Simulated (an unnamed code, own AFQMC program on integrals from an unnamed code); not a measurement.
# CHN (singlet): AFQMC on the coupled-cluster ladder at distance N1–C2 = 1.146 Å, cc-pVDZ, part 2 of 2

unnamed code, Gaussian basis, and an in-house AFQMC program on its integrals; all values are calculated; cc-pVDZ, frozen cores.

## Step 11: Phaseless AFQMC, single-determinant trial on RHF

It reads the integrals that the CCSD(T) run on this determinant wrote.

On the command line:

```console
> afqmc ham --method phaseless --trial hf --walkers 200 --populations 1 --least-time 40 --time-step 0.005 --steps-per-block 20 --equilibration-blocks 112 --max-blocks 600 --target-error 0.00114 --factor-cut 1e-05 --seed 6696 --taylor-order 6
```

The program printed:

```text
orbitals 31  electrons 5 5  factors 232 of 313
reference energy -92.88386333 Eh
CCSD correlation -0.29194922 Eh in 10 cycles, weight of the determinant in the CISD state 0.8896
energy of the start -92.883863 Eh
 block  time / (1/Eh)  mean weight  energy / Eh
     1     0.100  1.0006  -92.953901
     2     0.200  1.0011  -93.013239
     3     0.300  1.0021  -93.050684
     4     0.400  1.0017  -93.080657
     5     0.500  1.0027  -93.088109
     6     0.600  1.0010  -93.107387
     7     0.700  1.0016  -93.135946
     8     0.800  1.0014  -93.139079
     9     0.900  0.9994  -93.136427
    10     1.000  1.0007  -93.142164
    18     1.800  1.0012  -93.182157
    35     3.500  1.0017  -93.184824
    52     5.200  0.9987  -93.168883
    69     6.900  1.0012  -93.178994
    86     8.600  0.9990  -93.150570
   103    10.300  1.0012  -93.195141
   120    12.000  1.0012  -93.188437
   137    13.700  0.9991  -93.187077
   154    15.400  0.9997  -93.254160
   171    17.100  0.9989  -93.168043
   188    18.800  0.9992  -93.154670
   205    20.500  1.0013  -93.162657
   222    22.200  1.0017  -93.174888
   239    23.900  0.9990  -93.167791
   256    25.600  1.0008  -93.191758
   273    27.300  0.9997  -93.181070
   290    29.000  1.0003  -93.187334
   307    30.700  1.0003  -93.199520
   324    32.400  0.9998  -93.263053
   341    34.100  0.9989  -93.200097
   358    35.800  0.9983  -93.169177
   375    37.500  1.0000  -93.167081
   392    39.200  0.9993  -93.176285
   409    40.900  1.0010  -93.167914
   426    42.600  1.0006  -93.189536
   443    44.300  1.0000  -93.205309
   460    46.000  1.0003  -93.236788
   477    47.700  0.9998  -93.193790
   494    49.400  1.0007  -93.215449
   511    51.100  1.0007  -93.146323
   528    52.800  0.9984  -93.182864
   545    54.500  0.9996  -93.171913
   562    56.200  1.0005  -93.202970
   579    57.900  0.9998  -93.172450
   596    59.600  0.9997  -93.194297
   613    61.300  0.9993  -93.149212
   630    63.000  0.9992  -93.183886
   647    64.700  1.0013  -93.193644
   664    66.400  0.9978  -93.159867
   681    68.100  1.0002  -93.154922
   698    69.800  0.9998  -93.190256
blocks merged  error / Eh  count
     1  0.001248  600
     2  0.001660  300
     4  0.002181  150
     8  0.002852  75
    16  0.003636  37
    32  0.003796  18
    64  0.003334  9
energy -93.190059 +/- 0.003796 Eh
```

Energy -2535.8307 ± 0.1033 eV. The run doesn't count as converged. Caveats: constraint bias not in the error; error above the target.

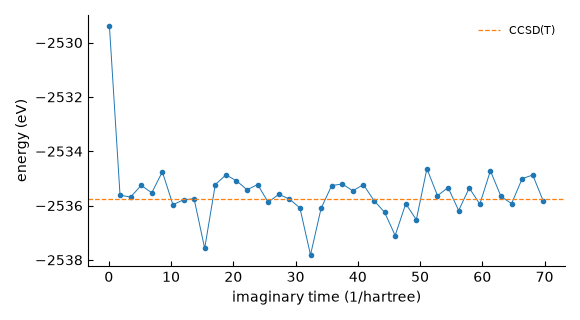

Block energies along the walk.

## Step 12: Free-projection AFQMC, CISD trial on RHF

It reads the integrals that the CCSD(T) run on this determinant wrote.

On the command line:

```console
> afqmc ham --method free --trial cisd --walkers 100 --time-step 0.03 --max-blocks 80 --target-error 0.00038 --factor-cut 1e-05 --seed 3206 --times 0,0.21,0.42,0.81,1.2,1.8,2.4,3 --taylor-order 8
```

The program printed:

```text
orbitals 31  electrons 5 5  factors 232 of 313
reference energy -92.88386333 Eh
CCSD correlation -0.29194922 Eh in 10 cycles, weight of the determinant in the CISD state 0.8896
repeat  energy at the last time / Eh  error
    10  -93.186771  0.002162
    20  -93.187653  0.001413
    30  -93.187932  0.001040
    40  -93.189007  0.000926
    50  -93.188939  0.000767
    60  -93.189127  0.000733
    70  -93.189347  0.000685
    80  -93.188891  0.000666
time / (1/Eh)  energy / Eh  error  mean overlap
  0.00  -93.175877  0.000462  1.1240
  0.21  -93.183025  0.000528  1.1245
  0.42  -93.185861  0.000412  1.1243
  0.81  -93.187530  0.000351  1.1308
  1.20  -93.188894  0.000446  1.1256
  1.80  -93.189392  0.000505  1.1228
  2.40  -93.189955  0.000681  1.1124
  3.00  -93.188891  0.000666  1.1236
energy -93.188891 +/- 0.000666 Eh
```

Energy -2535.7989 ± 0.0181 eV. Caveats: remainder of the start not in the error; error above the target.

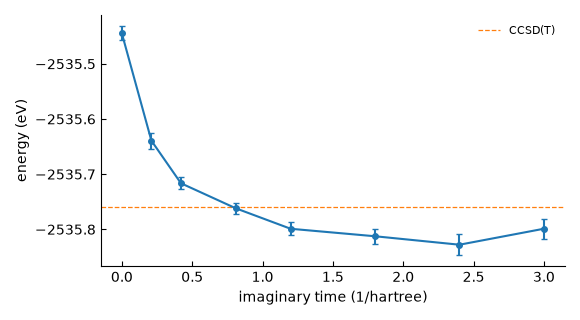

Energy against projection time, with error bars.

## Step 13: Phaseless AFQMC, CISD trial on RHF (settings varied)

It reads the integrals that the CCSD(T) run on this determinant wrote.

On the command line:

```console
> afqmc ham --method phaseless --trial cisd --walkers 10 --populations 1 --least-time 40 --time-step 0.05 --steps-per-block 10 --equilibration-blocks 100 --max-blocks 600 --target-error 0.00076 --factor-cut 1e-05 --seed 6400 --taylor-order 2
```

The program printed:

```text
orbitals 31  electrons 5 5  factors 232 of 313
reference energy -92.88386333 Eh
CCSD correlation -0.29194922 Eh in 10 cycles, weight of the determinant in the CISD state 0.8896
energy of the start -93.175813 Eh
 block  time / (1/Eh)  mean weight  energy / Eh
     1     0.500  0.9641  -93.177396
     2     1.000  1.0099  -93.179188
     3     1.500  0.9958  -93.180073
     4     2.000  1.0246  -93.178011
     5     2.500  1.0463  -93.187062
     6     3.000  0.9730  -93.174407
     7     3.500  0.9546  -93.204006
     8     4.000  1.0399  -93.212365
     9     4.500  1.0179  -93.216228
    10     5.000  0.9846  -93.199362
    18     9.000  1.0787  -93.187810
    35    17.500  0.9460  -93.194072
    52    26.000  1.0739  -93.173917
    69    34.500  1.0011  -93.173038
    86    43.000  0.9358  -93.180781
   103    51.500  0.9955  -93.188472
   120    60.000  1.0821  -93.175463
   137    68.500  0.9727  -93.177009
   154    77.000  1.0020  -93.188450
   171    85.500  0.9962  -93.173161
   188    94.000  1.0371  -93.190308
   205   102.500  0.9901  -93.177045
   222   111.000  1.0187  -93.201506
   239   119.500  1.0167  -93.179479
   256   128.000  1.0142  -93.183548
   273   136.500  0.9359  -93.182332
   290   145.000  1.0212  -93.189162
   307   153.500  1.0262  -93.141349
   324   162.000  1.0413  -93.201863
   341   170.500  0.9764  -93.172284
   358   179.000  1.0113  -93.192650
   375   187.500  0.9727  -93.181875
   392   196.000  0.9754  -93.171717
   409   204.500  1.0505  -93.174567
   426   213.000  0.9856  -93.189708
   443   221.500  1.0112  -93.176322
   460   230.000  0.9780  -93.178610
   477   238.500  0.9767  -93.198599
   494   247.000  0.9991  -93.202571
   511   255.500  1.0150  -93.173557
   528   264.000  1.0575  -93.174390
   545   272.500  1.0132  -93.186671
   562   281.000  1.0454  -93.181631
   579   289.500  1.0269  -93.209622
   596   298.000  0.9621  -93.173896
   613   306.500  0.9865  -93.194610
   630   315.000  1.0146  -93.180449
   647   323.500  0.9540  -93.194486
   664   332.000  0.9546  -93.181908
   681   340.500  0.9564  -93.253354
   698   349.000  0.9389  -93.188869
blocks merged  error / Eh  count
     1  0.001190  600
     2  0.001260  300
     4  0.001333  150
     8  0.001385  75
    16  0.001465  37
    32  0.001619  18
    64  0.001704  9
energy -93.189679 +/- 0.001619 Eh
```

Energy -2535.8204 ± 0.0441 eV. Caveats: constraint bias not in the error; error above the target.

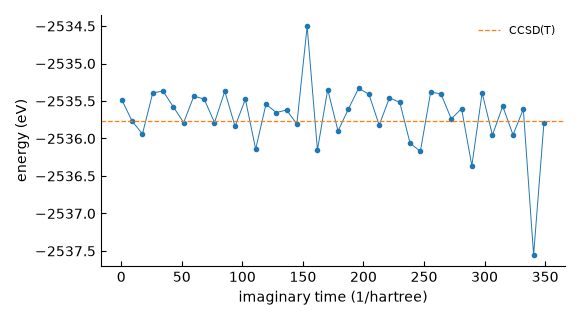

Block energies along the walk.

## Step 14: UHF

File in.yaml:

```yaml
crystal:
  periodic: [false, false, false]
  atoms:
    - {symbol: N, position_ang: [0.000000, 0.000000, 1.119979]}
    - {symbol: C, position_ang: [0.000000, 0.000000, -0.025627]}
    - {symbol: H, position_ang: [0.000000, 0.000000, -1.094352]}
basis:
  gaussian: {orbitals: cc-pVDZ}
magnetization: {spin_polarized: true, initial_magnetization: 0}
hamiltonian: {xc: hf}
output: {orbitals: {seedname: orbitals}}
```

On the command line:

```console
> dft run in.yaml --threads 1 --pin off --events-out ev --progress --plain --max-ram 1382MiB
```

The program printed:

```text
Functional definition: HF
  name "HF"
  cite "Fock, Z. Phys. 61, 126 (1930) doi:10.1007/BF01340294"
  parent pbe
  exchange = exact_x
  correlation = 0
313 factors; integrals over basis functions are off by at most 1.3e-3 eV
mean field evaluation 1: about -2525.7522 eV, gradient 1.8e1 eV
mean field evaluation 2: about -2525.7542 eV, gradient 1.8e1 eV
mean field evaluation 4: about -2527.4731 eV, gradient 1.6e0 eV
mean field evaluation 8: about -2527.4987 eV, gradient 1.2e-4 eV
mean field evaluation 16: about -2527.2620 eV, gradient 1.7e0 eV
mean field -2527.49868096 eV, -92.8838633253 hartree, gradient 1.5e-5 eV, S^2 0.000000; 0 other end points of the search recorded, 0 dependent functions left out
reference -2527.49868096 eV, -92.8838633253 hartree; 7, 7 occupied and 26, 26 virtual orbitals, 313 factors
Total energy: -2527.49868096 eV, -92.8838633253 hartree
```

Wall time 0.15 s (1 thread of Arm Neoverse V2, shared host).

From the report: ⟨S²⟩ of the determinant 0.000 (pure singlet: 0.00).

## Step 15: AFQMC on the ladder

On the RHF determinant, counted from CCSDT(Q) (a yardstick, not exact):

```tsv
level	energy (eV)	from CCSDT(Q) (meV)	statistical error (meV)
HF	-2527.4987	+8305.1	
MP2	-2535.1869	+616.9	
CCSD	-2535.4430	+360.7	
CCSD(T)	-2535.7603	+43.4	
CCSDT(Q)	-2535.8037	0.0	
Phaseless AFQMC, CISD trial, step 0.005, 100 walkers	-2535.8353	-31.6	22.8
Free-projection AFQMC, CISD trial, step 0.03, 100 walkers	-2535.7989	+4.8	18.1
```

The functionals' totals stand on their own zeros and serve differences with other points: PBE -2539.207 eV; r2SCAN -2540.806 eV; PBE0 -2539.242 eV; B3LYP -2542.354 eV; wB97M-V -2541.523 eV; B2PLYP -2539.983 eV.

## Step 16: What came out

This closing draws on all 2 parts.

| quantity | value |
| --- | --- |
| CCSD(T) on RHF from CCSDT(Q) | +43.4 meV |
| Phaseless AFQMC, CISD trial on RHF from CCSDT(Q) | -31.6 ± 22.8 meV |
| Free-projection AFQMC, CISD trial on RHF from CCSDT(Q) | +4.8 ± 18.1 meV |

On RHF the phaseless walk with the CISD trial lies -31.6 meV from CCSDT(Q), within three error bars. Free projection has no constraint; at the last time it gives +4.8 ± 18.1 meV. Error bars are statistical and leave out the constraint, the time step and what remains of the start.
